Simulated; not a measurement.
# N-butyl-N-methylpyrrolidinium cyclic bis(sulfonyl)imide (C12H20F6N2O4S2): single points with varied inputs, part 2 of 2

Gaussian basis; the settings change from run to run.

## 4. PBE0/ANO-RCC-VTZP

Set apart from the defaults: atoms shaken by 0.15 Å, density fitting with def2-universal-jkfit, D3(BJ) with three-body dispersion.

Contents of in.yaml:

```yaml
crystal:
  periodic: [false, false, false]
  atoms:
    - {symbol: C, position_ang: [4.215042, 0.671764, -0.679817]}
    - {symbol: C, position_ang: [2.532324, 0.123380, -1.446429]}
    - {symbol: C, position_ang: [2.022230, 1.039610, -1.051827]}
    - {symbol: C, position_ang: [0.214744, 0.125279, -1.483093]}
    - {symbol: N, position_ang: [-0.793643, 1.095999, -1.452432]}
    - {symbol: C, position_ang: [-0.851171, 2.113073, -0.347806]}
    - {symbol: C, position_ang: [-2.334726, 0.421138, -1.063062]}
    - {symbol: C, position_ang: [-3.388120, 0.833699, -2.047372]}
    - {symbol: C, position_ang: [-2.120069, 1.171398, -3.269604]}
    - {symbol: C, position_ang: [-1.118546, 2.056628, -2.652796]}
    - {symbol: H, position_ang: [4.410679, 1.570447, -1.524307]}
    - {symbol: H, position_ang: [4.828272, -0.037844, -1.212648]}
    - {symbol: H, position_ang: [3.865087, 0.606551, -0.021395]}
    - {symbol: H, position_ang: [2.694380, 0.097643, -2.606019]}
    - {symbol: H, position_ang: [2.731514, -0.788563, -0.692752]}
    - {symbol: H, position_ang: [1.695221, 1.825778, -1.904055]}
    - {symbol: H, position_ang: [1.767727, 1.123870, 0.104796]}
    - {symbol: H, position_ang: [0.144683, -0.773418, -0.720793]}
    - {symbol: H, position_ang: [-0.087690, -0.524477, -2.262385]}
    - {symbol: H, position_ang: [-0.582095, 1.525423, 0.864561]}
    - {symbol: H, position_ang: [-1.947495, 2.355333, 0.021883]}
    - {symbol: H, position_ang: [-0.315573, 2.637352, -0.519445]}
    - {symbol: H, position_ang: [-1.794375, -0.477316, -1.192867]}
    - {symbol: H, position_ang: [-2.849630, 0.439731, 0.007472]}
    - {symbol: H, position_ang: [-3.932069, 1.418004, -2.038716]}
    - {symbol: H, position_ang: [-3.885102, -0.286305, -2.339562]}
    - {symbol: H, position_ang: [-1.927733, 0.333575, -4.025668]}
    - {symbol: H, position_ang: [-2.522083, 1.868866, -4.003931]}
    - {symbol: H, position_ang: [-1.495954, 2.887812, -2.084997]}
    - {symbol: H, position_ang: [-0.190250, 2.105536, -2.929360]}
    - {symbol: O, position_ang: [-2.503472, 0.033601, 2.176331]}
    - {symbol: S, position_ang: [-1.375252, -1.153180, 1.863829]}
    - {symbol: O, position_ang: [-1.641559, -2.250763, 0.782531]}
    - {symbol: N, position_ang: [0.034815, 0.082089, 2.294759]}
    - {symbol: S, position_ang: [1.777365, -0.848086, 2.070212]}
    - {symbol: O, position_ang: [2.460949, 0.219789, 2.256965]}
    - {symbol: O, position_ang: [1.573347, -1.879518, 0.902005]}
    - {symbol: C, position_ang: [1.413743, -1.796323, 3.516861]}
    - {symbol: F, position_ang: [2.357230, -2.540620, 3.782832]}
    - {symbol: F, position_ang: [1.472110, -0.946020, 4.728111]}
    - {symbol: C, position_ang: [-0.220461, -2.803508, 3.588185]}
    - {symbol: F, position_ang: [0.125105, -3.628051, 2.678184]}
    - {symbol: F, position_ang: [0.127484, -3.405037, 4.974946]}
    - {symbol: C, position_ang: [-1.134192, -2.100111, 3.668465]}
    - {symbol: F, position_ang: [-2.015733, -3.123374, 3.327003]}
    - {symbol: F, position_ang: [-1.147686, -1.272782, 4.585655]}
basis:
  gaussian: {orbitals: ANO-RCC-VTZP, fitting: {mean_field: def2-universal-jkfit}}
hamiltonian: {xc: {name: PBE0}, dispersion: d3bjatm}
scf: {omitted_lower_state_checks: [starts]}
output: {forces: true}
```

On the command line:

```console
dft run in.yaml --threads 2 --pin off --events-out ev --progress --plain --max-ram 22528MiB --backend cuda --devices 0, --max-vram 18GiB
```

What it wrote, shortened:

```text
Functional definition: PBE0
  name "PBE0"
  cite "Adamo & Barone, J. Chem. Phys. 110, 6158 (1999) doi:10.1063/1.478522"
  cite "Perdew, Burke & Ernzerhof, Phys. Rev. Lett. 77, 3865 (1996) doi:10.1103/PhysRevLett.77.3865"
  parent pbe
[...]
2440 factors; integrals over basis functions are off by at most 5.2e-1 eV
[...]
mean field -61922.65538258 eV, -2275.6156126263 hartree, gradient 4.1e-5 eV, S^2 0.000000; 0 other end points of the search recorded, 0 dependent functions left out
[...]
reference -61922.65548771 eV, -2275.6156164900 hartree; 112, 112 occupied and 956, 956 virtual orbitals, 2440 factors
Total energy: -61924.26372583 eV, -2275.6747181507 hartree
Relativity: scalar
Atom 0 at     4.215042     0.671764    -0.679817 Å, force    15.201682     4.382671   -35.954416 eV/Å
Atom 1 at     2.532324     0.123380    -1.446429 Å, force    17.806402   -22.642613    -8.671378 eV/Å
[...]
Atom 37 at     1.413743    -1.796323     3.516861 Å, force    -3.376221     2.712152     4.161659 eV/Å
Atom 38 at     2.357230    -2.540620     3.782832 Å, force     3.654584    -4.564172     0.308885 eV/Å
Atom 39 at     1.472110    -0.946020     4.728111 Å, force    -0.888503    -0.461817    -2.619592 eV/Å
Atom 40 at    -0.220461    -2.803508     3.588185 Å, force    27.133711   -11.344370     2.055850 eV/Å
Atom 41 at     0.125105    -3.628051     2.678184 Å, force    -1.012480    -1.717331    -0.719899 eV/Å
Atom 42 at     0.127484    -3.405037     4.974946 Å, force    -1.010933     0.724754    -2.956877 eV/Å
Atom 43 at    -1.134192    -2.100111     3.668465 Å, force   -17.153397    10.338842    -4.368573 eV/Å
Atom 44 at    -2.015733    -3.123374     3.327003 Å, force    -4.567621    -0.153769     1.759707 eV/Å
Atom 45 at    -1.147686    -1.272782     4.585655 Å, force    -2.198119     2.066845     2.819038 eV/Å
Dipole moment:     0.043847     1.207600    -2.467781 e Å
Checks for a lower state left out: starts
```

Wall time 88 s (1 × H100 (card shared with other runs) with 2 threads of AMD EPYC 7R13, shared host); peak host memory 4.9 GiB.

Largest force 39.281 eV/Å, dipole 13.20 D.

## 5. HF/cc-pVTZ-DK

Set apart from the defaults: multiplicity 3, restricted open-shell orbitals, atoms shaken by 0.08 Å, density fitting with def2-universal-jkfit, a grid of angular degree 23.

Contents of in.yaml:

```yaml
crystal:
  periodic: [false, false, false]
  atoms:
    - {symbol: C, position_ang: [4.220519, 0.429890, -1.102384]}
    - {symbol: C, position_ang: [2.683823, -0.193153, -1.481136]}
    - {symbol: C, position_ang: [1.711918, 0.856480, -1.185963]}
    - {symbol: C, position_ang: [0.169840, 0.264497, -1.520982]}
    - {symbol: N, position_ang: [-0.995047, 1.125339, -1.279194]}
    - {symbol: C, position_ang: [-0.900378, 1.962347, -0.170137]}
    - {symbol: C, position_ang: [-2.460719, 0.392097, -1.131557]}
    - {symbol: C, position_ang: [-3.162304, 0.644192, -2.399729]}
    - {symbol: C, position_ang: [-2.088177, 1.216641, -3.530474]}
    - {symbol: C, position_ang: [-1.142635, 2.011895, -2.620288]}
    - {symbol: H, position_ang: [4.154620, 1.314370, -1.331062]}
    - {symbol: H, position_ang: [4.934639, -0.159928, -1.395771]}
    - {symbol: H, position_ang: [4.131110, 0.564382, 0.015033]}
    - {symbol: H, position_ang: [2.786660, -0.333802, -2.575629]}
    - {symbol: H, position_ang: [2.506463, -0.983269, -1.029003]}
    - {symbol: H, position_ang: [1.754729, 1.780867, -1.740314]}
    - {symbol: H, position_ang: [1.797510, 1.338956, -0.015886]}
    - {symbol: H, position_ang: [0.203140, -0.583489, -0.625719]}
    - {symbol: H, position_ang: [0.096908, -0.226914, -2.300740]}
    - {symbol: H, position_ang: [-0.661199, 1.406650, 0.766598]}
    - {symbol: H, position_ang: [-1.818751, 2.706117, 0.102447]}
    - {symbol: H, position_ang: [-0.139763, 2.666201, -0.411712]}
    - {symbol: H, position_ang: [-1.821128, -0.758996, -1.288485]}
    - {symbol: H, position_ang: [-2.602578, 0.285257, -0.114020]}
    - {symbol: H, position_ang: [-3.907723, 1.676749, -1.927269]}
    - {symbol: H, position_ang: [-3.906733, 0.110061, -2.709427]}
    - {symbol: H, position_ang: [-1.955667, 0.292347, -3.941855]}
    - {symbol: H, position_ang: [-2.553288, 1.777248, -4.325338]}
    - {symbol: H, position_ang: [-1.602571, 3.100259, -2.192803]}
    - {symbol: H, position_ang: [-0.165310, 1.916190, -3.149673]}
    - {symbol: O, position_ang: [-2.493727, -0.100662, 2.002275]}
    - {symbol: S, position_ang: [-1.443519, -1.097588, 1.924865]}
    - {symbol: O, position_ang: [-1.207068, -2.028652, 0.803183]}
    - {symbol: N, position_ang: [-0.059001, -0.087227, 1.792990]}
    - {symbol: S, position_ang: [1.437647, -0.944545, 2.072434]}
    - {symbol: O, position_ang: [2.472018, 0.297149, 2.170760]}
    - {symbol: O, position_ang: [1.649318, -1.812408, 0.971272]}
    - {symbol: C, position_ang: [1.249785, -1.898682, 3.577946]}
    - {symbol: F, position_ang: [2.445624, -2.545492, 3.751733]}
    - {symbol: F, position_ang: [1.333837, -1.041874, 4.654569]}
    - {symbol: C, position_ang: [0.189241, -2.880281, 3.717288]}
    - {symbol: F, position_ang: [0.137728, -3.706503, 2.696339]}
    - {symbol: F, position_ang: [0.131635, -3.405219, 4.901112]}
    - {symbol: C, position_ang: [-1.235887, -2.150378, 3.553764]}
    - {symbol: F, position_ang: [-2.227363, -2.998092, 3.525873]}
    - {symbol: F, position_ang: [-1.272515, -1.039139, 4.529565]}
basis:
  gaussian: {orbitals: cc-pVTZ-DK, fitting: {mean_field: def2-universal-jkfit}, final_grid: {core_spheres: 8, valence_spheres: 7, degree: 23}}
magnetization: {spin_polarized: false, initial_magnetization: 2}
hamiltonian: {xc: {name: HF}}
scf: {omitted_lower_state_checks: [starts]}
```

Same command.

What it wrote:

```text
Functional definition: HF
  name "HF"
  cite "Fock, Z. Phys. 61, 126 (1930) doi:10.1007/BF01340294"
  parent pbe
  exchange = exact_x
  correlation = 0
these checks for a lower state are left out or cut short: starts
2440 factors; integrals over basis functions are off by at most 1.1e0 eV
mean field evaluation 1: about -61703.6498 eV, gradient 1.2e2 eV
mean field evaluation 2: about -61691.8777 eV, gradient 1.5e2 eV
mean field evaluation 4: about -61729.4825 eV, gradient 4.6e1 eV
mean field evaluation 8: about -61739.7622 eV, gradient 4.4e0 eV
mean field evaluation 16: about -61740.1312 eV, gradient 2.5e-4 eV
mean field -61740.13124245 eV, -2268.9079741959 hartree, gradient 2.3e-5 eV, S^2 2.000000; 0 other end points of the search recorded, 0 dependent functions left out
reference -61740.13124245 eV, -2268.9079741959 hartree; 113, 111 occupied and 955, 957 virtual orbitals, 2440 factors
Total energy: -61740.13124245 eV, -2268.9079741959 hartree
Relativity: scalar
Checks for a lower state left out: starts
```

Run time: 22 s. Hardware: 1 × H100 (card shared with other runs) with 2 threads of AMD EPYC 7R13, shared host; peak host memory 1.4 GiB.

## 6. The runs in one table

| level | charge | multiplicity | geometry | functions | energy (eV) | time |
| --- | --- | --- | --- | --- | --- | --- |
| wB97M-V/def2-mTZVP | 0 | 1 | relaxed | 580 | -61906.994 | 12 s |
| HSE06/def2-SVP | 0 | 3 | scaled | 472 | -61795.295 | 14 s |
| PBE0/ANO-RCC-VTZP | 0 | 1 | shaken | 1068 | -61924.264 | 88 s |
| HF/cc-pVTZ-DK | 0 | 3 | shaken | 1068 | -61740.131 | 22 s |

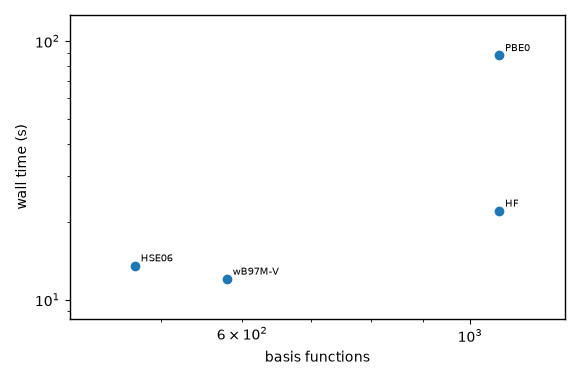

Wall time against the number of basis functions (shared host).

## 7. Outcome

This closing draws on all 2 parts.

```
quantity                     value
    runs                         4
quickest  wB97M-V/def2-mTZVP, 12 s
 slowest   PBE0/ANO-RCC-VTZP, 88 s
```

**Reading.** The runs differ in state or geometry as well as level, so their energies can't be set against each other. Run time spans a factor of 7, from wB97M-V/def2-mTZVP to PBE0/ANO-RCC-VTZP. The jobs differ in tasks and options as well as level. At the PBE-D4/def2-SVP geometry and in the same state, runs without warnings or point charges leave forces up to 1.07 eV/Å (wB97M-V/def2-mTZVP), against 39.3 eV/Å where the atoms were moved.
